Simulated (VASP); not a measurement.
# Bands of HfS₂ along high-symmetry lines, by element

HfS₂ in the trigonal space group P3̄m1, with a = 3.635 Å and c = 5.837 Å. Computed with LDA and spin–orbit coupling in VASP (a plane-wave cutoff of 350 eV and 6 × 6 × 4 k-points). The size of the dots shows how much of each state lies on each element, as shares of the weight projected on atoms.

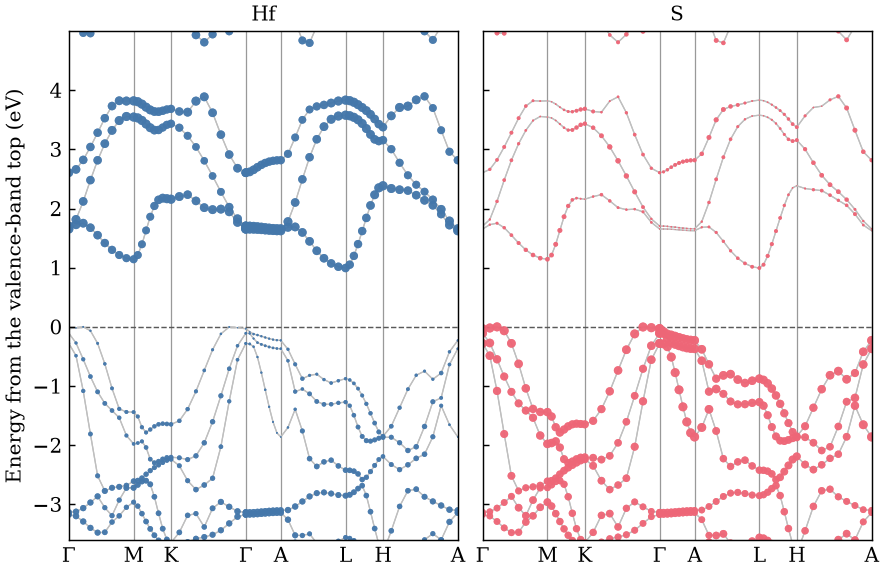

At the valence-band top, between Γ and M (about 22 % of the way from Γ), 96 % of the weight lies on S and 4 % on Hf. At the conduction-band bottom, at L, 84 % of the weight lies on Hf and 16 % on S. Along this path the valence-band top lies between Γ and M (about 22 % of the way from Γ) and the conduction-band bottom at L. The gap between them is 0.99 eV and indirect; the smallest vertical gap is 1.69 eV, at Γ. Another maximum, between Γ and K (about 22 % of the way from Γ), lies only 2 meV lower. LDA as a rule gives too small a gap, so the measured one is probably larger.

The run (VASP, SCF and bands, LDA, spin-orbit, HfS2, 3 atoms, k-mesh 6×6×4, cutoff 350 eV) took 95 s on 4 MPI ranks of AMD EPYC 7R43 (Zen 3), shared host.
